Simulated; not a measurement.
# MgO₂: what the fields show

Input

```
crystal:
  lattice:
    - [4.82861247, 0.0, 0.0]
    - [0.0, 4.82861247, 0.0]
    - [0.0, 0.0, 4.82861247]
  atoms:
    - { symbol: Mg, position: [0.0, 0.0, 0.0] }
    - { symbol: Mg, position: [0.5, 0.0, 0.5] }
    - { symbol: Mg, position: [0.5, 0.5, 0.0] }
    - { symbol: Mg, position: [0.0, 0.5, 0.5] }
    - { symbol: O, position: [0.58942444, 0.91057556, 0.08942444] }
    - { symbol: O, position: [0.91057556, 0.08942444, 0.58942444] }
    - { symbol: O, position: [0.08942444, 0.58942444, 0.91057556] }
    - { symbol: O, position: [0.41057556, 0.41057556, 0.41057556] }
    - { symbol: O, position: [0.58942444, 0.58942444, 0.58942444] }
    - { symbol: O, position: [0.91057556, 0.41057556, 0.08942444] }
    - { symbol: O, position: [0.08942444, 0.91057556, 0.41057556] }
    - { symbol: O, position: [0.41057556, 0.08942444, 0.91057556] }
hamiltonian:
  xc: pbe
  pseudopotentials: { kind: paw, source: dft }
kpoints:
  mp_grid: { grid: [6, 6, 6] }
  band_path:
    path:
      - [[0.0, 0.0, 0.0], [0.0, 0.5, 0.0], [0.5, 0.5, 0.0], [0.0, 0.0, 0.0], [0.5, 0.5, 0.5], [0.0, 0.5, 0.0]]
      - [[0.5, 0.5, 0.0], [0.5, 0.5, 0.5]]
    npoints: 10
scf:
  occupations: { method: fermi_dirac, width: 0.05 }
  n_extra_bands: 30
output:
  forces: true
  stress: true
  eigenvalues: true
  fatbands: false
  write_density: true
  write_potential: true
  elf: true
  volumetric_format: npy
```

Run with:

```sh
dft run input.yaml --threads 2 --pin off --max-ram 5120MiB --backend cpu --events-out ev --progress --plain --runs-dir out
```

Below, planes, directions and counts refer to the conventional cell (a = 4.83 Å, b = 4.83 Å, c = 4.83 Å, α = 90.00°, β = 90.00°, γ = 90.00°).

Space group Pa-3; a structure from a database of computed crystals, not necessarily the ambient phase; computed pressure about 6 GPa in this cell.

The calculation used Kohn-Sham DFT of a periodic cell, PBE, built-in PAW earlier set.

Core electrons are frozen (PAW), and the valence fields are smoothed inside the atomic spheres.

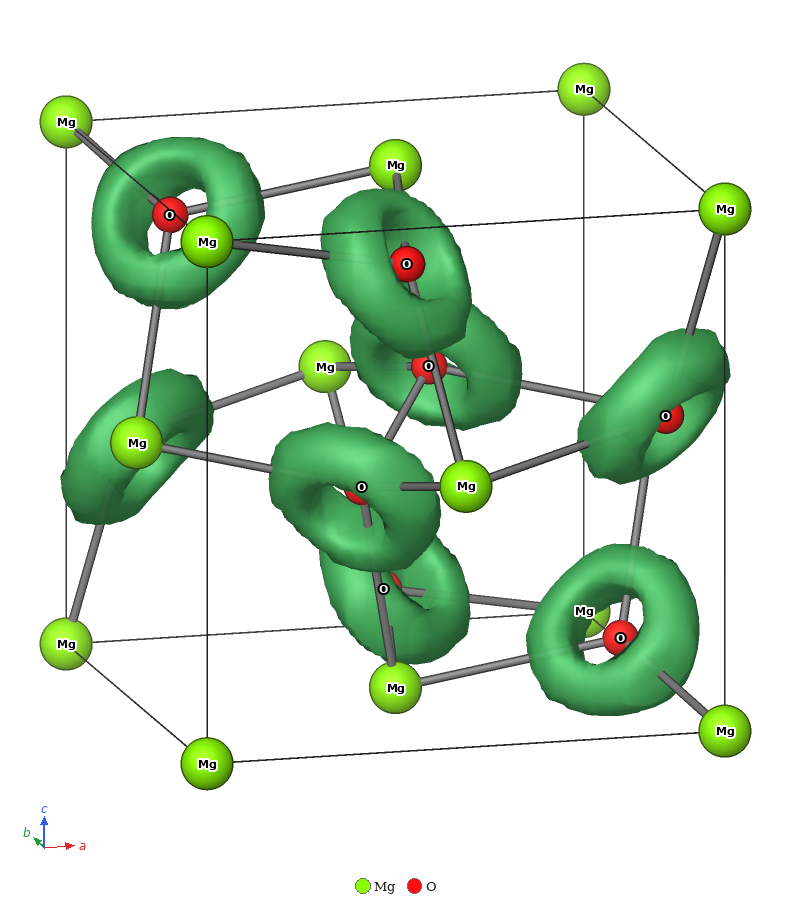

Figure 1. Isosurface of the electron localisation function at 0.85 (green), seen slightly off an axis. Core shells and regions of very low density are left out. Sticks mark near contacts.

Q: Describe the localisation domains.

A: The surface consists of eight regions wrapped around O (the valence shell of each), counted in one cell of 12 atoms. Regions shared between cells count once. Along the contacts the grid gives the following. O–O (1.50 Å): the ELF peaks at about 0.70 between the atoms. Mg–O (2.07 Å): the ELF peaks at about 0.90 in the valence shell of O, 0.8 Å from its nucleus, and is about 0.40 at the midpoint; an ionic contact with no shared pair.

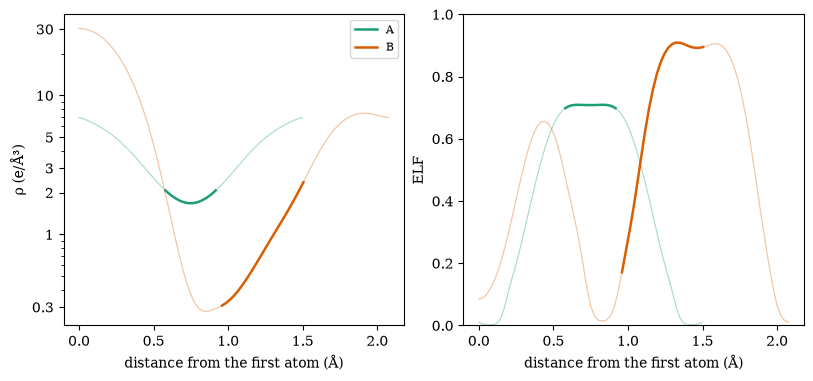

Figure 2. Valence pseudo-density and electron localisation function along straight lines between neighbouring atoms. Thin, pale parts lie inside the atomic spheres.

Q: Which curve belongs to which contact (Mg–O and O–O)? The first atom named is at distance zero.

A: Curve A: O–O (1.50 Å): the density is about 1.7 e/Å³ at the midpoint; the ELF peaks at about 0.70 between the atoms. Curve B: Mg–O (2.07 Å): the density is about 0.36 e/Å³ at the midpoint; the ELF peaks at about 0.90 in the valence shell of O, 0.8 Å from its nucleus, and is about 0.40 at the midpoint; an ionic contact with no shared pair.

Q: Does the calculation give a band gap?

A: It is gapped, with a Kohn–Sham gap of 4.0 eV on the k-point mesh (the band edges may lie off the mesh, which would make the gap smaller).

The PBE band structure behind this (12 atoms in its input) took 75 s of wall time on 2 threads of Arm Neoverse N1, with a peak memory of 1.3 GiB. The host was shared, and the program was a development build.
